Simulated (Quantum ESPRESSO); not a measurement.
# Neighbours in HfMo₂, shell by shell

HfMo₂, cubic, space group Fd3̄m (No. 227); a = 7.486 Å. Cell and atoms were relaxed with PBEsol in Quantum ESPRESSO.

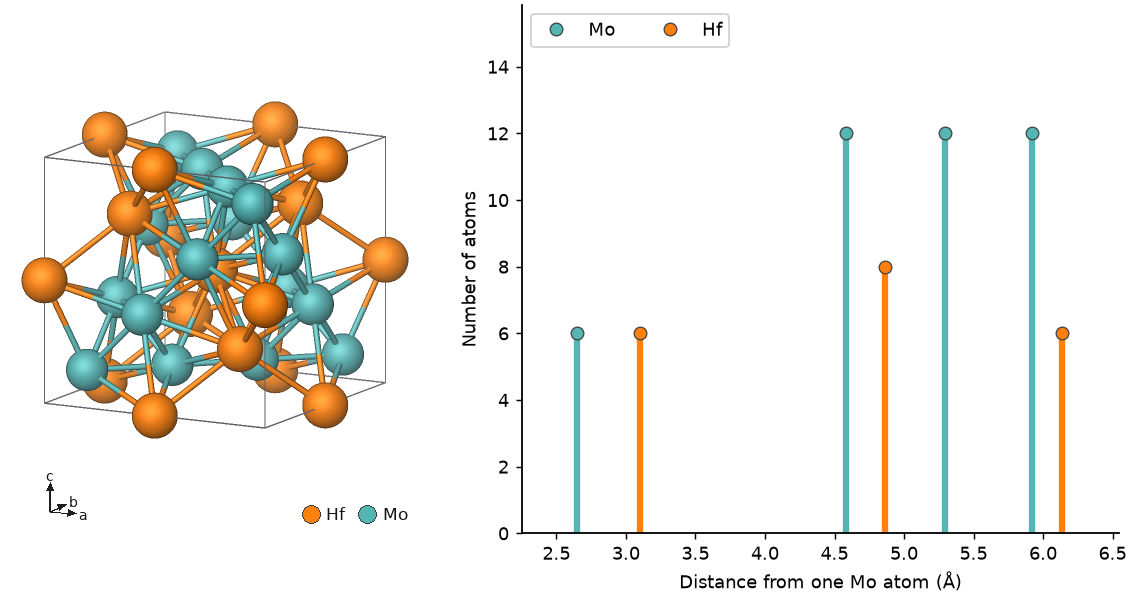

Counting outward from one Mo, the atoms come in shells: 6 Mo at 2.65 Å, 6 Hf at 3.10 Å, 12 Mo at 4.58 Å and 8 Hf at 4.86 Å. A pair distribution function has its peaks at these distances, each broadened by the atoms' motion. The nearest atoms are Mo themselves.

| distance (Å) | element | atoms |
| --- | --- | --- |
| 2.647 | Mo | 6 |
| 3.103 | Hf | 6 |
| 4.584 | Mo | 12 |
| 4.862 | Hf | 8 |
| 5.293 | Mo | 12 |
| 5.918 | Mo | 12 |
| 6.136 | Hf | 6 |

Run time: 3.3 min on 4 MPI ranks of Arm Neoverse V2, shared host (Quantum ESPRESSO's pw.x, cell relaxation, PBEsol, HfMo2, 6 atoms, k-mesh 8×8×8, cutoff 544.2 eV).

[This study's Quantum ESPRESSO runs used version 7.5.]
